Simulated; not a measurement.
# Angle-resolved view of monolayer T-CdI2

Wanted: the bands by layer, the work function or ionisation potential, and valence spectra of monolayer T-CdI2. Spin–orbit coupling is left out of the bands unless a step names it.

Calculated with an electronic-structure code; DFT, LDA, plane-wave PAW, default files, scalar-relativistic, in the first sound run; inputs show where later runs differ.

### Step 1. The starting structure

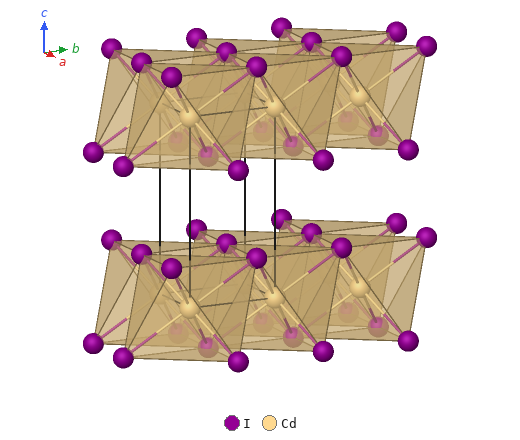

The cell as given, slightly off an axis (iodine purple, cadmium orange). 1×2×1 cells are drawn. Some periodic images of atoms are drawn too.

### Step 2. The crystal that the slab is cut from

The crystal itself, as given and without relaxation, is the reference for what the surface changes.

The input, input.yaml:

```yaml
crystal:
  lattice:
    - [4.244, 0.0, 0.0]
    - [-2.122, 3.6754118137, 0.0]
    - [0.0, 0.0, 6.859]
  atoms:
    - { symbol: I, position: [0.6666666667, 0.3333333333, 0.7508] }
    - { symbol: I, position: [0.3333333333, 0.6666666667, 0.2492] }
    - { symbol: Cd, position: [0.0, 0.0, 0.0] }
kpoints:
  mp_grid: { grid: [6, 6, 4] }
scf:
  occupations: { method: fermi_dirac, width: 0.02 }
  n_extra_bands: 12
hamiltonian:
  xc: lda
  pseudopotentials: { kind: paw }
output:
  forces: true
  stress: true
  efg: { contact_densities: true }
  dos:
    projected: true
    de: 0.05
    e_range: [-30, 12]
    nscf_kmesh: { grid: [12, 12, 6] }
```

On the command line:

```
$ dft run input.yaml --threads 2 --pin off --max-ram 4096MiB --backend cpu --events-out ev --progress --plain --runs-dir out
```

Numbers of over 12 decimals in the logs are rounded to 6 here.

The program printed:

```text
scf.n_extra_bands = 12 over 27 filled bands (N_el = 54.0): the run solves 39 bands
Cd, I: output.efg is read without spin–orbit coupling, which moves field gradients at and beside such atoms by some per cent and up to a factor of two; PAW files take it under magnetization.noncollinear and magnetization.spin_orbit
Engine: dft, aarch64-unknown-linux-gnu
Pseudopotentials: kind: paw
Pseudopotential: I, paw, valence charge 17, recommended cutoff 420 eV (normal), I.paw
Pseudopotential: Cd, paw, valence charge 20, recommended cutoff 420 eV (normal), Cd.paw
Functional definition: SPW92
  exchange = slater_x
  correlation = pw_c
Crystal: 3 atoms, lattice volume = 106.990 Å³
Basis set: ecut = 420 eV, 2081 PW (Γ)
Bands: 39, of which v1, the nominal top of the filled ones, is band 27 counted from 1 (26 counted from 0)
Symmetry: 12 space group operations
Space group: P-3m1 (ITA 164), of the structure as read, at distance tolerance 4.7e-5 Å
k-points: 24 of 144
Non-local potential: I, projectors of the file, l = 0: 2, l = 1: 2, l = 2: 2, l = 3: 2
Non-local potential: Cd, projectors of the file, l = 0: 3, l = 1: 2, l = 2: 2, l = 3: 1
PAW form: soft (Blöchl's): semilocal exchange-correlation on the pseudo side does not see the compensation charge
PAW frozen core: I, regenerated for the run's functional, and the local potential with it (the file was generated under x = pbe(κ = 0.804, μ = 0.219515), c = pbe(β = 0.066725))
PAW frozen core: Cd, regenerated for the run's functional, and the local potential with it (the file was generated under x = pbe(κ = 0.804, μ = 0.219515), c = pbe(β = 0.066725))
PAW one-centre angular grid: I, 590 points (default); XC on 64 Gauss nodes
PAW one-centre angular grid: Cd, 590 points (default); XC on 64 Gauss nodes
Initial density: superposition of atomic densities (neutral atoms: chi_scale 0, normalization atom), corrected by the library's trained network
Initial wavefunctions: pseudopotential atomic-orbital guess
Functional: x = slater, c = lda
SCF iter   1: F=—  HF=-22831.192208 eV  |F-HF|=—  |Δ(HF+E_count)|=         —  Δρ=6.02e-3  dr2=2.41e-2  ethr=1.77e-3  ⟨swp⟩=7.8  Hψ=4711  notcnv=0  defer=38
preconditioner: auto → Resta (q_TF=auto, 2.434 Å⁻¹)  ε∞=2.7  [insulator: Δε(μ)=2.191 eV  Ē_g=13.843 eV  σ=0.020 eV  W_gap=1.00  n_scr=22 (ndim 8)  ℏωp=18.3 eV  f_vac=0.132  D(μ)=0.00/eV (n_scr^D=0)  ε∞_Penn≈2.7]
SCF iter   2: F=—  HF=-22831.184750 eV  |F-HF|=—  |Δ(HF+E_count)|=   7.46e-3  Δρ=2.44e-3  dr2=3.93e-3  ethr=4.46e-5  ⟨swp⟩=2.3  Hψ=1553  notcnv=0  defer=138
SCF iter   3: F=—  HF=-22831.184141 eV  |F-HF|=—  |Δ(HF+E_count)|=   6.09e-4  Δρ=7.83e-4  dr2=4.04e-4  ethr=7.27e-6  ⟨swp⟩=2.0  Hψ=1030  notcnv=0  defer=138
SCF iter   4: F=—  HF=-22831.184111 eV  |F-HF|=—  |Δ(HF+E_count)|=   3.06e-5  Δρ=2.08e-4  dr2=3.11e-5  ethr=7.49e-7  ⟨swp⟩=2.2  Hψ=1150  notcnv=0  defer=138
SCF iter   5: F=—  HF=-22831.184123 eV  |F-HF|=—  |Δ(HF+E_count)|=   1.20e-5  Δρ=3.27e-5  dr2=1.10e-6  ethr=5.76e-8  ⟨swp⟩=2.4  Hψ=1235  notcnv=0  defer=138
SCF iter   6: F=-22831.184123 eV  HF=-22831.184123 eV  |F-HF|=5.40e-8  |Δ(HF+E_count)|=   4.70e-7  Δρ=1.01e-5  dr2=9.54e-8  ethr=1.85e-10  ⟨swp⟩=12.0  Hψ=4907  notcnv=0
SCF 1 converged in 6 iterations: F = -22831.184123 eV  dr2 = 9.54e-8
  greatest PAW one-centre occupation: 1.000 electrons in one spin orbital (limit 2), on the Cd atom at site 2 (counted from 0), in its partial waves of l = 0
NSCF: frozen V_eff on 100 k-points
SCF converged after 6 iterations
Free energy (F): -22831.184123 eV
Harris-Foulkes:  -22831.184123 eV  (|F-HF|=5.40e-8)
Internal energy: -22831.184123 eV  (E = F + TS)
E sigma→0 (E₀):  -22831.184123 eV
Fermi energy:    7.062235 eV
--- Per-component energies (eV) ---
  E_band       = -1271.129079
  E_kinetic    = 884.041680
  E_local      = -8394.828990  (includes V_loc(G=0)·N_el)
  E_nonlocal   = -130.144462
  E_hartree    = 4114.349173
  E_xc         = -429.352098
  E_vxc        = -477.678063  (∫ρ·V_xc dr)
  E_paw        = -13267.594970  (= ΣΔE_a)
  E_vpaw       = -1381.223654  (= ΣTr[D̂ρ^β])
  E_aug_tail   = 0.000168  (compensation charges beyond the density's cutoff)
  E_ewald      = -5609.983623
  E_core_change = 2.328999  (= ΣΔE_core)
  E_smearing   = -0.000000  (= −TS)
  E_closure    = -0.000000  (closes the sum)
  Σ components = -22831.184123   (vs F -22831.184123, Δ=0.00e0)
--- Forces (eV/Å), atoms counted from 1 ---
  atom   1  I      0.00000000    -0.00000000     0.22524073
  atom   2  I      0.00000000     0.00000000    -0.22524073
  atom   3  Cd     0.00000000    -0.00000000     0.00000000
  max |Σ_I F_I| component: 2.31e-18 eV/Å
--- Stress (GPa, compression-positive) ---
       -1.872043       0.000000      -0.000000
        0.000000      -1.872043       0.000000
        0.000000       0.000000      -1.759926
  P = ⅓ Tr σ = -1.8347 GPa (-18.347 kbar)
--- PAW observables at the nuclei: V_zz in 10²¹ V/m², potentials from the cell's mean, atoms counted from 1 ---
  atom   1  I  V_zz =    -5.721774   η = 0.0000   by run symmetry: allowed
            electrostatic potential = -8887.891018 V   contact ρ = 1597665.339161 e/Å³
  atom   2  I  V_zz =    -5.721774   η = 0.0000   by run symmetry: allowed
            electrostatic potential = -8887.891018 V   contact ρ = 1597665.339161 e/Å³
  atom   3  Cd V_zz =    +0.091607   η = 0.0000   by run symmetry: allowed
            electrostatic potential = -7703.579359 V   contact ρ = 1031708.272785 e/Å³
--- Band table (eV; the first three rows and the last of 24) ---
  k-point 0: bands = [... 23 lower, 5.6327, 5.7964, 5.7964, 5.8112, 8.1684, 10.2130, 12.1663, 12.1663, ... 8 higher]
  k-point 1: bands = [... 23 lower, 5.5557, 5.5557, 5.8859, 5.8859, 8.8180, 10.2427, 12.0582, 12.0582, ... 8 higher]
  k-point 2: bands = [... 23 lower, 5.5077, 5.5077, 5.9464, 5.9464, 9.3744, 10.2371, 11.9592, 11.9592, ... 8 higher]
  k-point 23: bands = [... 23 lower, 3.2463, 3.6146, 5.6843, 5.6843, 9.2814, 11.3286, 11.3286, 12.8577, ... 8 higher]
```

It took 19 s on 2 threads of Arm Neoverse N1, shared host; peak memory 0.46 GiB; 37 s of CPU time.

In the SCF lines HF is the Harris–Foulkes energy and dr2 the Hartree energy of the density residual, in eV; the loop may stop once dr2 is under the threshold and the program's other checks hold. Hψ counts applications of the Hamiltonian.

Numbers from this step:

| Quantity | Value |
| --- | --- |
| free energy | -22831.1841 eV |
| Fermi energy | 7.062 eV |
| symmetry operations | 12 |
| pressure | -1.835 GPa |
| gap on the k-mesh | 2.213 eV |
| zero of energy | valence-band maximum |
| share of occupied states in no projected shell | 0.0097 of the occupied states in the window |

Maxima picked by a test of local sharpness, so broad peaks and shoulders can be missing; peaks within 0.45 eV of a curve's cut are left out. Valence peaks, by row:

```
photon energy (eV)  binding energy (eV)  height (% of the maximum within 13 eV)  main shell  its share (%)
              21.2                7.387                                   36.15       Cd 4d           89.1
              21.2                3.687                                    30.1        I 5p          98.88
              21.2                1.487                                   73.36        I 5p          99.49
              21.2               0.4867                                     100        I 5p           99.5
                60                7.387                                     100       Cd 4d          99.91
               600                11.59                                   9.987        I 5s          85.87
               600                7.387                                     100       Cd 4d          99.36
               600                3.737                                   4.351        I 5p          57.35
               600               0.4367                                   9.666        I 5p          86.88
              1487                11.59                                   17.08        I 5s          91.11
              1487                7.387                                     100       Cd 4d          98.79
              1487                3.687                                   7.553        I 5p          65.38
              1487               0.4867                                   17.81        I 5p          92.68
              5415                11.59                                   93.67        I 5s          97.36
              5415                7.387                                     100       Cd 4d          94.21
              5415                3.687                                    30.4        I 5p          63.65
              5415                1.487                                   49.05        I 5p          96.76
              5415               0.4867                                   66.41        I 5p          97.42
```

Recipe: projected DOS times atomic cross section and asymmetry factor (linear light, 0° from the polarisation), occupied states only, Fermi edge at 20 K, a Lorentzian width of 0.2 eV growing by 0.03 eV per eV of binding energy, and a resolution of 0.6 eV. Curves are cut 10 eV under the photon energy, above any shell that the free atom's threshold puts out of reach, or at the lower edge of the window: 10.5 eV at 21.2 eV, 13.7 eV at 60 eV, 13.7 eV at 600 eV, 13.7 eV at 1486.7 eV and 13.7 eV at 5414.7 eV. Matrix elements of the solid and inelastic losses aren't modelled, nor non-dipole terms, which matter above 3 keV.

Share of each shell in the spectrum's area (%), by photon energy:

```
shell  21.2 eV  60 eV  600 eV  1486.7 eV  5414.7 eV
 I 5s      0.0    1.7     8.0       12.1       30.6
 I 5p     87.5    2.2    14.8       24.0       40.8
Cd 5s      0.0    0.2     0.7        1.0        2.5
Cd 4d     12.3   95.9    76.4       62.8       26.0
```

### Step 3. Relaxation

System of this step: CdI2. The cell holds 3 atoms: 2 I and 1 Cd. Cell: a = 4.244 Å, b = 4.244 Å, c = 18.419 Å, α = 90.0°, β = 90.0°, γ = 120.0°. It derives from CdI2. How the cell was made: sheets cut from a layered crystal; 1 sheet. Regions: L1, 1 atom (1 I); L2, 1 atom (1 Cd); L3, 1 atom (1 I). Vacuum lies along c.

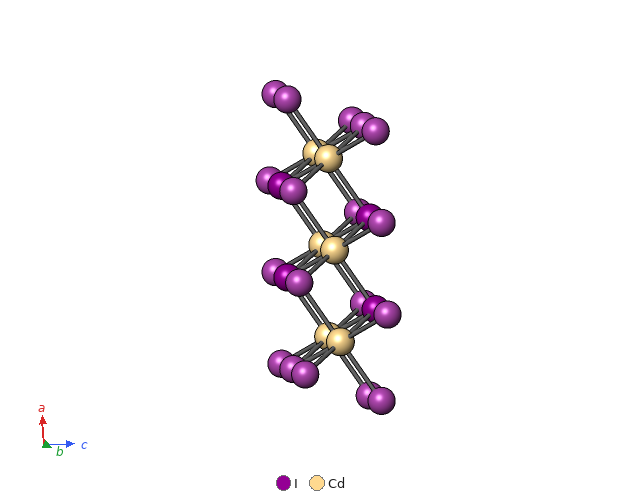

The cell of this step (iodine purple, cadmium orange). 2×1×1 cells are drawn. Some periodic images of atoms are drawn too.

Levels and vacuum steps follow bond lengths, so the atoms are relaxed first. A dispersion term is on. Its parameters are those fitted for PBE, a rough choice beside LDA, which binds strongly by itself.

The input, input.yaml:

```yaml
crystal:
  lattice:
    - [4.244, 0.0, 0.0]
    - [-2.122, 3.675411814, 0.0]
    - [0.0, 0.0, 18.4185256]
  atoms:
    - { symbol: I, position: [0.333333333, 0.666666667, 0.592801283] }
    - { symbol: Cd, position: [0.0, 0.0, 0.5] }
    - { symbol: I, position: [0.666666667, 0.333333333, 0.407198717] }
kpoints:
  mp_grid: { grid: [6, 6, 1] }
scf:
  occupations: { method: fermi_dirac, width: 0.02 }
  n_extra_bands: 8
hamiltonian:
  xc: lda
  pseudopotentials: { kind: paw }
  dispersion: d3bj
output:
  forces: true
  write_potential: true
  volumetric_format: []
relax:
  f_tol: 0.03
  max_steps: 45
```

The program printed:

```text
Warning: the engine holds no damping parameters fitted to this dispersion correction and functional, so the run takes those fitted to pbe (hamiltonian.dispersion, under Limitations)
[...]
Crystal: 3 atoms, lattice volume = 287.300 Å³
Basis set: ecut = 420 eV, 5563 PW (Γ)
Bands: 35, of which v1, the nominal top of the filled ones, is band 27 counted from 1 (26 counted from 0)
Symmetry: 12 space group operations
[...]
k-points: 7 of 36
[...]
SCF iter   1: F=—  HF=-22831.827774 eV  |F-HF|=—  |Δ(HF+E_count)|=         —  Δρ=3.86e-3  dr2=3.48e-2  ethr=1.77e-3  ⟨swp⟩=12.3  Hψ=1400  notcnv=0
[...]
SCF iter   6: F=-22831.818170 eV  HF=-22831.818170 eV  |F-HF|=6.89e-8  |Δ(HF+E_count)|=   2.22e-9  Δρ=6.69e-6  dr2=1.70e-7  ethr=1.92e-9  ⟨swp⟩=8.0  Hψ=1614  notcnv=0
SCF 1 converged in 6 iterations: F = -22831.818170 eV  dr2 = 1.70e-7
[...]
relax step   1: F+E_penalty+E_count = -22831.81816980 eV  Δ(F+E_penalty+E_count) = +0.000e0 eV  max|allowed force component| = 3.802e-1 eV/Å  Δτ_max = 0.0000 Å  (6 SCF iters, dr2 threshold 2.25e-5 eV, accepted)
[...]
iter 1 solved again at ethr=1.35e-5 eV; its pass at ethr=3.10e-3 eV (dr2=7.31e-3 eV) is discarded
SCF iter   1: F=—  HF=-22831.833153 eV  |F-HF|=—  |Δ(HF+E_count)|=         —  Δρ=2.24e-3  dr2=1.13e-2  ethr=1.35e-5  ⟨swp⟩=2.1  Hψ=1119  notcnv=0  defer=18
eigensolver tolerance schedule calibrated: the retry pair's looser diagonalisation under-reported the residual by θ = 0.35 (0.15/decade); ethr = c·dr2/N_el runs at the constant in force after the calibration composes with the one it found (an armed cap, an earlier calibration), c = 4.4e-2
[...]
SCF iter   2: F=—  HF=-22831.830198 eV  |F-HF|=—  |Δ(HF+E_count)|=   2.96e-3  Δρ=1.08e-3  dr2=1.89e-3  ethr=9.28e-6  ⟨swp⟩=2.9  Hψ=348  notcnv=0  defer=18
[...]
SCF iter   5: F=-22831.829656 eV  HF=-22831.829656 eV  |F-HF|=6.46e-7  |Δ(HF+E_count)|=   1.18e-6  Δρ=2.45e-5  dr2=1.47e-6  ethr=7.39e-9  ⟨swp⟩=11.0  Hψ=1926  notcnv=0
SCF 2 converged in 5 iterations: F = -22831.829656 eV  dr2 = 1.47e-6
relax step   2: F+E_penalty+E_count = -22831.82965583 eV  Δ(F+E_penalty+E_count) = -1.149e-2 eV  max|allowed force component| = 3.183e-1 eV/Å  Δτ_max = 0.1286 Å  (5 SCF iters, dr2 threshold 9.03e-6 eV, accepted)
SCF iter   1: F=—  HF=-22831.847579 eV  |F-HF|=—  |Δ(HF+E_count)|=         —  Δρ=1.12e-3  dr2=2.34e-3  ethr=4.76e-5  ⟨swp⟩=6.1  Hψ=785  notcnv=0  defer=18
[...]
SCF iter   4: F=-22831.846642 eV  HF=-22831.846643 eV  |F-HF|=1.32e-6  |Δ(HF+E_count)|=   7.41e-6  Δρ=3.16e-5  dr2=3.57e-6  ethr=1.17e-8  ⟨swp⟩=9.4  Hψ=1752  notcnv=0
SCF 3 converged in 4 iterations: F = -22831.846642 eV  dr2 = 3.57e-6
relax step   3: F+E_penalty+E_count = -22831.84664188 eV  Δ(F+E_penalty+E_count) = -1.699e-2 eV  max|allowed force component| = 3.482e-2 eV/Å  Δτ_max = 0.0612 Å  (4 SCF iters, dr2 threshold 6.33e-6 eV, accepted)
SCF iter   1: F=—  HF=-22831.847054 eV  |F-HF|=—  |Δ(HF+E_count)|=         —  Δρ=1.08e-4  dr2=2.97e-5  ethr=4.59e-7  ⟨swp⟩=3.4  Hψ=608  notcnv=0  defer=18
[...]
SCF iter   4: F=-22831.846862 eV  HF=-22831.846862 eV  |F-HF|=3.78e-9  |Δ(HF+E_count)|=   1.36e-7  Δρ=3.26e-6  dr2=1.66e-8  ethr=1.85e-10  ⟨swp⟩=10.0  Hψ=1489  notcnv=0
SCF 4 converged in 4 iterations: F = -22831.846862 eV  dr2 = 1.66e-8
relax step   4: F+E_penalty+E_count = -22831.84686238 eV  Δ(F+E_penalty+E_count) = -2.205e-4 eV  max|allowed force component| = 3.478e-5 eV/Å  Δτ_max = 0.0063 Å  (4 SCF iters, accepted)
NSCF: frozen V_eff on 7 k-points
the band table was solved once a step of the walk had ended and its energy, with any forces and stress, was formed, with the checks that follow a solve (1381 applications of the Hamiltonian). They found nothing against the state; the energy, forces and stress were not computed again (output.eigenvalues in the input reference)
WARN: The output density's exchange-correlation potential varies sharply where the density is thin. Do not read a vacuum level from v_tot or v_xc, or from such a field of the output density. On a cell that repeats whose density bears no net charge and no dipole along the vacuum's axis use v_es (v_loc + v_h of the components); under efield.dipole_correction with no amplitude use v_es + v_field, which holds any externa [...]
SCF converged after 4 iterations
Free energy (F): -22831.846862 eV
[...]
Internal energy: -22831.846862 eV  (E = F + TS)
E sigma→0 (E₀):  -22831.846862 eV
Fermi energy:    -0.660260 eV
[...]
--- Forces (eV/Å), atoms counted from 1 ---
  atom   1  I      0.00000000     0.00000000    -0.00003478
  atom   2  Cd     0.00000000    -0.00000000     0.00000000
  atom   3  I     -0.00000000    -0.00000000     0.00003478
  max |Σ_I F_I| component: 4.63e-18 eV/Å
--- Band table (eV; the first three rows and the last of 7) ---
  k-point 0: bands = [... 23 lower, -2.2643, -2.2643, -1.9245, -1.9245, 0.9431, 2.3752, 4.2004, 4.2074, ... 4 higher]
  k-point 1: bands = [... 23 lower, -2.6429, -2.6188, -2.5240, -1.9100, 1.4969, 3.0520, 3.8424, 4.3495, ... 4 higher]
  k-point 2: bands = [... 23 lower, -3.3602, -3.1907, -2.3276, -2.0059, 0.9799, 3.2335, 4.3210, 5.0968, ... 4 higher]
  k-point 6: bands = [... 23 lower, -4.3733, -3.9909, -2.4156, -2.4156, 1.3779, 4.4205, 4.4205, 5.8188, ... 4 higher]
--- Relaxed structure (4 steps of the walk, 4 accepted, 0 SCFs on fresh bases) ---
  F+E_penalty+E_count = -22831.84686238 eV   max|allowed force component| = 3.478e-5 eV/Å
  atoms:
    - { symbol: I, position: [0.333333, 0.666667, 0.588800] }
    - { symbol: Cd, position: [0, 0, 0.500000] }
    - { symbol: I, position: [0.666667, 0.333333, 0.411200] }
```

Wall time 12 s (2 threads); peak memory 0.48 GiB.

Step by step:

| step | energy less that of the first step (eV) | largest force component (eV/Å) |
| --- | --- | --- |
| 1 | 0.0000 | 0.3802 |
| 2 | -0.0115 | 0.3183 |
| 3 | -0.0285 | 0.0348 |
| 4 | -0.0287 | 0.0000 |

The run keeps the 12 symmetry operations that it works with, so distortions that break them were not tested.

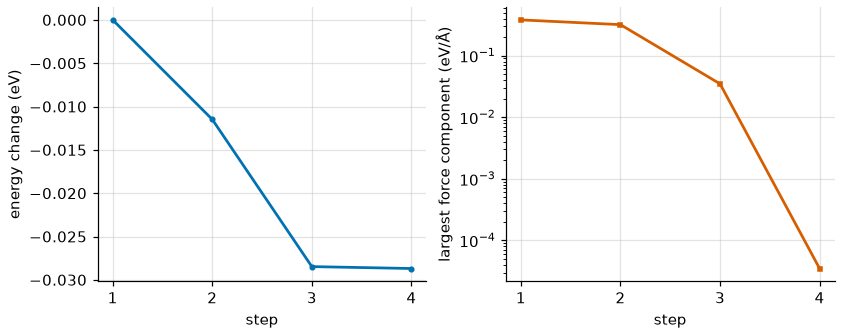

Energy and largest force along the relaxation.

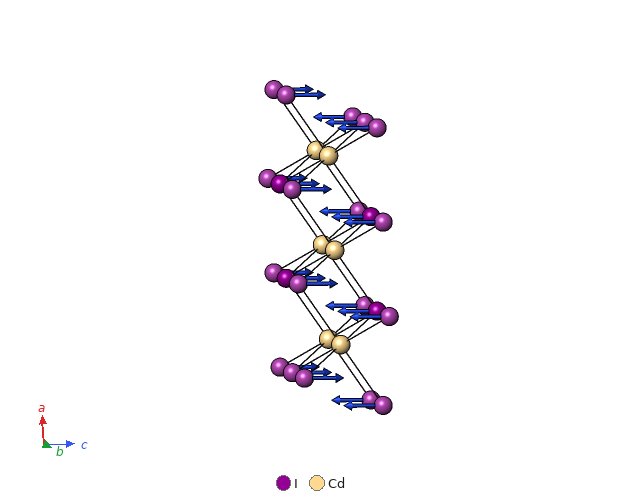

Displacements in the relaxation, exaggerated; the longest in the cell stands for 0.07 Å. 2×1×1 cells are drawn. Some periodic images of atoms are drawn too.

The atoms that moved most (Å):

| atom | dx | dy | dz | length |
| --- | --- | --- | --- | --- |
| I3 | 0.000 | 0.000 | 0.074 | 0.074 |
| I1 | 0.000 | 0.000 | -0.074 | 0.074 |

The relaxed structure:

```xyz
3
Lattice="4.2440 0.0000 0.0000 -2.1220 3.6754 0.0000 0.0000 0.0000 18.4185" Properties=species:S:1:pos:R:3
I     0.0000    2.4503   10.8448
Cd    0.0000    0.0000    9.2093
I     2.1220    1.2251    7.5737
```

This step gave:

```
free energy                                                         : -22831.8469 eV
Fermi energy                                                        : -0.6603 eV
gap on the k-mesh                                                   : 2.482 eV
ionisation potential, upper face                                    : 6.535 eV
upper vacuum level less the lowest empty level (Kohn–Sham affinity) : 4.053 eV
ionisation potential, lower face                                    : 6.535 eV
```

The relaxation ends 9.6 meV an atom lower, with a largest force component of 3.5e-5 eV/Å.

(Part 1 of 3 ends here.)

[Logs are printed without paths, hosts, clocks, repeated set-up lines and the standing remarks that a program may print on its own settings, such as how far it seeks lower states.]

[Hosts, paths, dates, database ids (printed as entryN), source tags and the programs' standing remarks are cut or masked in the printed files.]

[Maps of the electrostatic potential energy from the program leave out the sawtooth potential of an applied field or a dipole correction, so their vacuum need not be flat; work functions include it.]
